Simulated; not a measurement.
# PbS: biaxial against axial strain, part 2 of 3

The task, for PbS: map the energy over biaxial and axial strain.

DFT PBE, scalar-relativistic, plane waves, PAW. Earlier steps stand in the parts before.

**13. Point p = -0.050, q = 0.025**

The input, input.yaml:

```yaml
crystal:
  lattice:
    - [0.0, 2.81675, 3.039125]
    - [2.81675, 0.0, 3.039125]
    - [2.81675, 2.81675, 0.0]
  atoms:
    - { symbol: Pb, position: [0.0, 0.0, 0.0] }
    - { symbol: S, position: [0.5, 0.5, 0.5] }
basis:
  ecutwfc: 420
kpoints:
  mp_grid: { grid: [10, 10, 10] }
hamiltonian:
  xc: pbe
scf:
  occupations: { method: gaussian, width: 0.03 }
output:
  forces: true
  stress: true
  eigenvalues: true
  write_density: true
  write_potential: true
  elf: true
  volumetric_format: npy
```

On the command line:

```bash
dft run input.yaml --threads 1 --pin off --max-ram 2560MiB --backend cpu --events-out ev --progress --plain --runs-dir out
```

Output (excerpt; [...] marks lines left out):

```text
[...]
SCF converged after 6 iterations
Free energy (F): -12809.337724 eV
[...]
E sigma→0 (E₀):  -12809.337724 eV
Entropy (-TS):   -0.000001 eV (-0.000 meV/atom)
Fermi energy:    9.906842 eV
[...]
--- Forces (eV/Å), atoms counted from 1 ---
  atom   1  Pb     0.00000000    -0.00000000     0.00000000
  atom   2  S      0.00000000    -0.00000000    -0.00000000
[...]
--- Stress (GPa, compression-positive) ---
       13.072318       0.000000      -0.000000
        0.000000      13.072318      -0.000000
       -0.000000      -0.000000       0.743300
  P = ⅓ Tr σ = 8.9626 GPa (89.626 kbar)
--- Band table (eV; the first three rows and the last of 102) ---
  k-point 0: bands = ["-7.2681", "-7.2399", "-7.2399", "-7.2389", "-7.2069", "-4.6266", "3.9211", "6.9367", "6.9367", "7.5129", "14.0920", "15.8466", "15.8466", "15.9356"]
[...]
```

It took 5.8 s on 1 thread of Arm Neoverse V1, shared host; peak memory 0.35 GiB.

Axes a, b and c in the maps are those of this run's conventional cell (a, b, c = 3.983, 3.983, 6.078 Å).

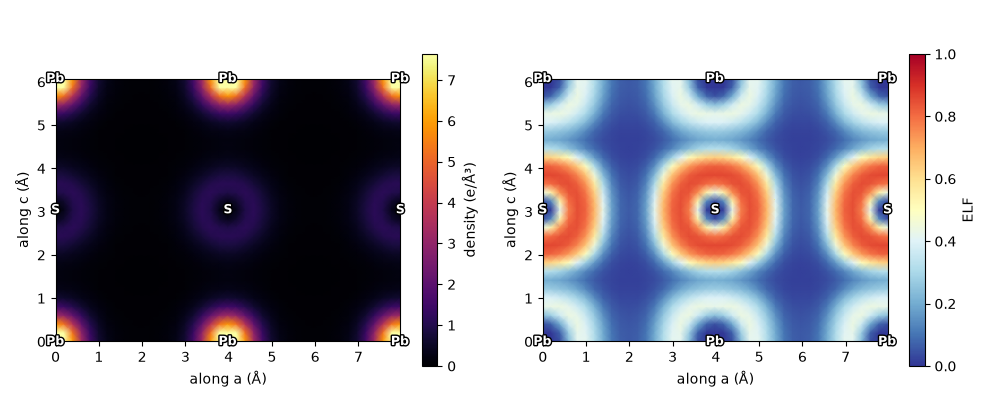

Density (left) and ELF (right) in a lattice plane of the grid's cell (edges 3.98 and 6.08 Å, at 0.000 of the third edge), which holds Pb and S. Only atoms in the plane are labelled; the density scale stops at 7.64 e/Å³. Both are smooth fields of the valence electrons: close to the nuclei they are not physical.

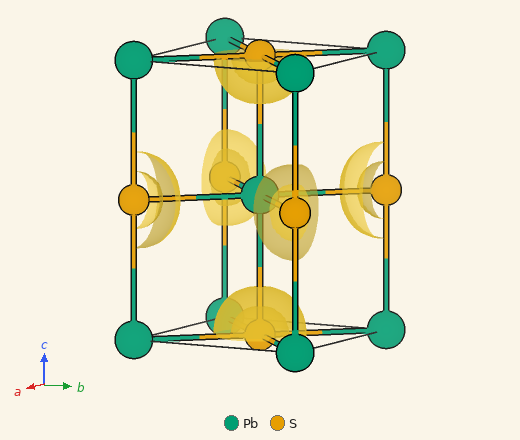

Surface of ELF = 0.80, drawn in one cell.

Outside the cores ELF peaks at 0.86 in the shell around S, 0.8 Å from S.

**14. At p = -0.025, q = -0.050**

The input, input.yaml:

```yaml
crystal:
  lattice:
    - [0.0, 2.890875, 2.81675]
    - [2.890875, 0.0, 2.81675]
    - [2.890875, 2.890875, 0.0]
  atoms:
    - { symbol: Pb, position: [0.0, 0.0, 0.0] }
    - { symbol: S, position: [0.5, 0.5, 0.5] }
basis:
  ecutwfc: 420
kpoints:
  mp_grid: { grid: [10, 10, 10] }
hamiltonian:
  xc: pbe
scf:
  occupations: { method: gaussian, width: 0.03 }
output:
  forces: true
  stress: true
  eigenvalues: true
```

On the command line:

```bash
dft run input.yaml --threads 1 --pin off --max-ram 2560MiB --backend cpu --events-out ev --progress --plain --runs-dir out
```

Output (excerpt; [...] marks lines left out):

```text
[...]
SCF converged after 7 iterations
Free energy (F): -12809.357913 eV
[...]
E sigma→0 (E₀):  -12809.357910 eV
Entropy (-TS):   -0.000006 eV (-0.003 meV/atom)
Fermi energy:    10.278426 eV
[...]
--- Forces (eV/Å), atoms counted from 1 ---
  atom   1  Pb     0.00000000     0.00000000     0.00000000
  atom   2  S     -0.00000000    -0.00000000    -0.00000000
[...]
--- Stress (GPa, compression-positive) ---
        8.337221       0.000000      -0.000000
        0.000000       8.337221      -0.000000
       -0.000000      -0.000000      13.799374
  P = ⅓ Tr σ = 10.1579 GPa (101.579 kbar)
--- Band table (eV; the first three rows and the last of 102) ---
  k-point 0: bands = ["-6.8835", "-6.8835", "-6.8832", "-6.8775", "-6.8679", "-4.4390", "4.3397", "7.2820", "7.5119", "7.5119", "15.4651", "15.4651", "16.1391", "16.5151"]
[...]
```

Wall time 4.8 s (1 thread of Arm Neoverse V1, shared host); peak memory 0.34 GiB.

**15. At p = -0.025, q = 0.000**

input.yaml, as its differences from that of step 14:

```diff
@@ -2,4 +2,4 @@
   lattice:
-    - [0.0, 2.890875, 2.81675]
-    - [2.890875, 0.0, 2.81675]
+    - [0.0, 2.890875, 2.965]
+    - [2.890875, 0.0, 2.965]
     - [2.890875, 2.890875, 0.0]
```

On the command line:

```bash
dft run input.yaml --threads 1 --pin off --max-ram 2560MiB --backend cpu --events-out ev --progress --plain --runs-dir out
```

Output (excerpt; [...] marks lines left out):

```text
[...]
SCF converged after 6 iterations
Free energy (F): -12809.482307 eV
[...]
E sigma→0 (E₀):  -12809.482306 eV
Entropy (-TS):   -0.000001 eV (-0.001 meV/atom)
Fermi energy:    9.437739 eV
[...]
--- Forces (eV/Å), atoms counted from 1 ---
  atom   1  Pb    -0.00000000     0.00000000     0.00000000
  atom   2  S      0.00000000     0.00000000     0.00000000
[...]
--- Stress (GPa, compression-positive) ---
        7.249122       0.000000       0.000000
        0.000000       7.249122       0.000000
        0.000000       0.000000       3.251673
  P = ⅓ Tr σ = 5.9166 GPa (59.166 kbar)
--- Band table (eV; the first three rows and the last of 102) ---
  k-point 0: bands = ["-7.6421", "-7.6421", "-7.6394", "-7.6365", "-7.6194", "-4.7980", "3.3611", "6.7734", "6.7734", "6.9784", "14.2627", "14.8592", "14.8592", "15.7415"]
[...]
```

It took 4.3 s on 1 thread of Arm Neoverse V1, shared host; peak memory 0.35 GiB.

**16. Point p = -0.025, q = 0.050**

input.yaml, as its differences from that of step 15:

```diff
@@ -2,4 +2,4 @@
   lattice:
-    - [0.0, 2.890875, 2.965]
-    - [2.890875, 0.0, 2.965]
+    - [0.0, 2.890875, 3.11325]
+    - [2.890875, 0.0, 3.11325]
     - [2.890875, 2.890875, 0.0]
```

On the command line:

```bash
dft run input.yaml --threads 1 --pin off --max-ram 2560MiB --backend cpu --events-out ev --progress --plain --runs-dir out
```

Output (excerpt; [...] marks lines left out):

```text
[...]
SCF converged after 6 iterations
Free energy (F): -12809.483209 eV
[...]
E sigma→0 (E₀):  -12809.483209 eV
Fermi energy:    8.709764 eV
[...]
--- Forces (eV/Å), atoms counted from 1 ---
  atom   1  Pb    -0.00000000     0.00000000     0.00000000
  atom   2  S      0.00000000     0.00000000     0.00000000
[...]
--- Stress (GPa, compression-positive) ---
        6.116468       0.000000       0.000000
        0.000000       6.116468       0.000000
        0.000000       0.000000      -2.488812
  P = ⅓ Tr σ = 3.2480 GPa (32.480 kbar)
--- Band table (eV; the first three rows and the last of 102) ---
  k-point 0: bands = ["-8.3591", "-8.3422", "-8.3422", "-8.3286", "-8.2990", "-5.1499", "2.5184", "6.1021", "6.1021", "6.6414", "12.7248", "14.3016", "14.3016", "14.9090"]
[...]
```

It took 4.3 s on 1 thread of Arm Neoverse V1, shared host; peak memory 0.35 GiB.

**17. p = 0.000, q = -0.025**

input.yaml, as its differences from that of step 16:

```diff
@@ -2,5 +2,5 @@
   lattice:
-    - [0.0, 2.890875, 3.11325]
-    - [2.890875, 0.0, 3.11325]
-    - [2.890875, 2.890875, 0.0]
+    - [0.0, 2.965, 2.890875]
+    - [2.965, 0.0, 2.890875]
+    - [2.965, 2.965, 0.0]
   atoms:
```

On the command line:

```bash
dft run input.yaml --threads 1 --pin off --max-ram 2560MiB --backend cpu --events-out ev --progress --plain --runs-dir out
```

Output (excerpt; [...] marks lines left out):

```text
[...]
SCF converged after 6 iterations
Free energy (F): -12809.521137 eV
[...]
E sigma→0 (E₀):  -12809.521137 eV
Fermi energy:    9.039385 eV
[...]
--- Forces (eV/Å), atoms counted from 1 ---
  atom   1  Pb     0.00000000     0.00000000     0.00000000
  atom   2  S     -0.00000000    -0.00000000     0.00000000
[...]
--- Stress (GPa, compression-positive) ---
        2.767186       0.000000      -0.000000
        0.000000       2.767186      -0.000000
       -0.000000      -0.000000       6.662044
  P = ⅓ Tr σ = 4.0655 GPa (40.655 kbar)
--- Band table (eV; the first three rows and the last of 102) ---
  k-point 0: bands = ["-8.0109", "-8.0066", "-8.0066", "-8.0007", "-7.9871", "-4.9725", "2.8961", "6.4152", "6.6294", "6.6294", "13.9667", "13.9667", "14.5714", "15.4494"]
[...]
```

Run time: 4.2 s. Hardware: 1 thread of Arm Neoverse V1, shared host; peak memory 0.35 GiB.

**18. At p = 0.000, q = 0.025**

input.yaml, as its differences from that of step 17:

```diff
@@ -2,4 +2,4 @@
   lattice:
-    - [0.0, 2.965, 2.890875]
-    - [2.965, 0.0, 2.890875]
+    - [0.0, 2.965, 3.039125]
+    - [2.965, 0.0, 3.039125]
     - [2.965, 2.965, 0.0]
@@ -20 +20,5 @@
   eigenvalues: true
+  write_density: true
+  write_potential: true
+  elf: true
+  volumetric_format: npy
```

On the command line:

```bash
dft run input.yaml --threads 1 --pin off --max-ram 2560MiB --backend cpu --events-out ev --progress --plain --runs-dir out
```

Output:

```text
[... 32 lines left out ...]
SCF 1 converged in 6 iterations: F = -12809.561479 eV  dr2 = 5.14e-11
SCF converged after 6 iterations
Free energy (F): -12809.561479 eV
Harris-Foulkes:  -12809.561479 eV  (|F-HF|=1.82e-10)
Internal energy: -12809.561479 eV  (E = F + TS)
E sigma→0 (E₀):  -12809.561479 eV
Fermi energy:    8.283365 eV
--- Per-component energies (eV) ---
  E_band       = -61.132569
  E_kinetic    = 393.050810
  E_local      = -1239.539186  (includes V_loc(G=0)·N_el)
  E_nonlocal   = 378.490607
  E_hartree    = 481.170185
  E_xc         = -318.328018
  E_vxc        = -220.207761  (∫ρ·V_xc dr)
  E_paw        = -11003.316124  (= ΣΔE_a)
  E_vpaw       = -335.267593  (= ΣTr[D̂ρ^β])
  E_aug_tail   = 0.000050  (compensation charges beyond the density's cutoff)
  E_ewald      = -1501.089802
  E_smearing   = -0.000000  (= −TS)
  E_closure    = 0.000000  (closes the sum)
  Σ components = -12809.561479   (vs F -12809.561479, Δ=0.00e0)
--- Forces (eV/Å), atoms counted from 1 ---
  atom   1  Pb    -0.00000000     0.00000000    -0.00000000
  atom   2  S      0.00000000    -0.00000000     0.00000000
  max |Σ_I F_I| component: 5.92e-30 eV/Å
--- Stress (GPa, compression-positive) ---
        1.821770       0.000000       0.000000
        0.000000       1.821770       0.000000
        0.000000       0.000000      -0.920345
  P = ⅓ Tr σ = 0.9077 GPa (9.077 kbar)
--- Band table (eV; the first three rows and the last of 102) ---
  k-point 0: bands = ["-8.7179", "-8.7179", "-8.7118", "-8.7091", "-8.6912", "-5.3092", "2.0127", "5.9545", "5.9545", "6.1463", "12.8706", "13.4056", "13.4056", "14.7417"]
  k-point 1: bands = ["-8.7173", "-8.7155", "-8.7120", "-8.7071", "-8.6927", "-5.2268", "1.7349", "5.9872", "6.0690", "6.2586", "12.2228", "12.6963", "12.8681", "14.8099"]
  k-point 2: bands = ["-8.7196", "-8.7143", "-8.7131", "-8.6965", "-8.6930", "-4.9911", "1.0707", "6.0814", "6.1569", "6.6927", "10.9947", "11.6880", "11.8986", "14.8197"]
  k-point 101: bands = ["-8.8371", "-8.7331", "-8.6701", "-8.6653", "-8.6653", "-3.8240", "1.0071", "3.1134", "4.8177", "4.8177", "12.1002", "13.3850", "13.7706", "13.7706"]
```

Wall time 6.4 s (1 thread of Arm Neoverse V1, shared host); peak memory 0.36 GiB.

Axes a, b and c in the maps are those of this run's conventional cell (a, b, c = 4.193, 4.193, 6.078 Å).

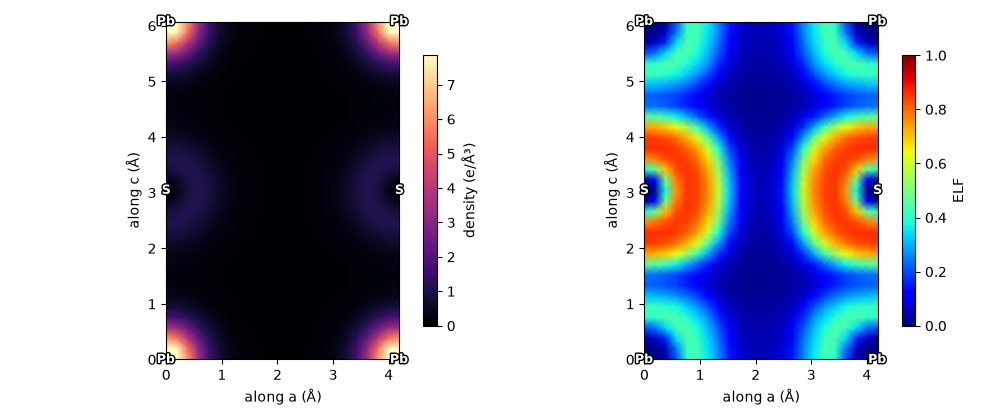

Density (left) and ELF (right) in a lattice plane of the grid's cell (edges 4.19 and 6.08 Å, at 0.000 of the third edge), which holds Pb and S. Only atoms in the plane are labelled; the density scale stops at 7.86 e/Å³. Both are smooth fields of the valence electrons: close to the nuclei they are not physical.

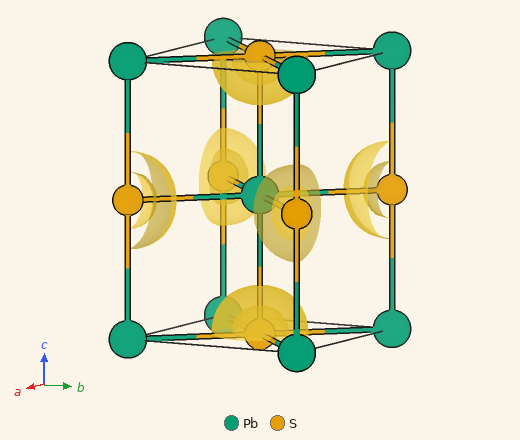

Surface of ELF = 0.80, drawn in one cell.

Maxima of ELF outside the ion cores: 0.86 in the shell around S, 0.8 Å from S.

**19. Point p = 0.025, q = -0.050**

The input, input.yaml:

```yaml
crystal:
  lattice:
    - [0.0, 3.039125, 2.81675]
    - [3.039125, 0.0, 2.81675]
    - [3.039125, 3.039125, 0.0]
  atoms:
    - { symbol: Pb, position: [0.0, 0.0, 0.0] }
    - { symbol: S, position: [0.5, 0.5, 0.5] }
basis:
  ecutwfc: 420
kpoints:
  mp_grid: { grid: [10, 10, 10] }
hamiltonian:
  xc: pbe
scf:
  occupations: { method: gaussian, width: 0.03 }
output:
  forces: true
  stress: true
  eigenvalues: true
```

On the command line:

```bash
dft run input.yaml --threads 1 --pin off --max-ram 2560MiB --backend cpu --events-out ev --progress --plain --runs-dir out
```

Output (excerpt; [...] marks lines left out):

```text
[...]
SCF converged after 6 iterations
Free energy (F): -12809.464492 eV
[...]
E sigma→0 (E₀):  -12809.464492 eV
Entropy (-TS):   -0.000000 eV (-0.000 meV/atom)
Fermi energy:    8.725073 eV
[...]
--- Forces (eV/Å), atoms counted from 1 ---
  atom   1  Pb    -0.00000000     0.00000000     0.00000000
  atom   2  S      0.00000000     0.00000000     0.00000000
[...]
--- Stress (GPa, compression-positive) ---
       -0.460621       0.000000       0.000000
        0.000000      -0.460621       0.000000
        0.000000       0.000000      11.091395
  P = ⅓ Tr σ = 3.3901 GPa (33.901 kbar)
--- Band table (eV; the first three rows and the last of 102) ---
  k-point 0: bands = ["-8.3487", "-8.3467", "-8.3323", "-8.3323", "-8.3170", "-5.1475", "2.5247", "5.8454", "6.5039", "6.5039", "13.1689", "13.1689", "15.0011", "15.0674"]
[...]
```

It took 4.6 s on 1 thread of Arm Neoverse V1, shared host; peak memory 0.35 GiB.

[end of part 2 of 3]
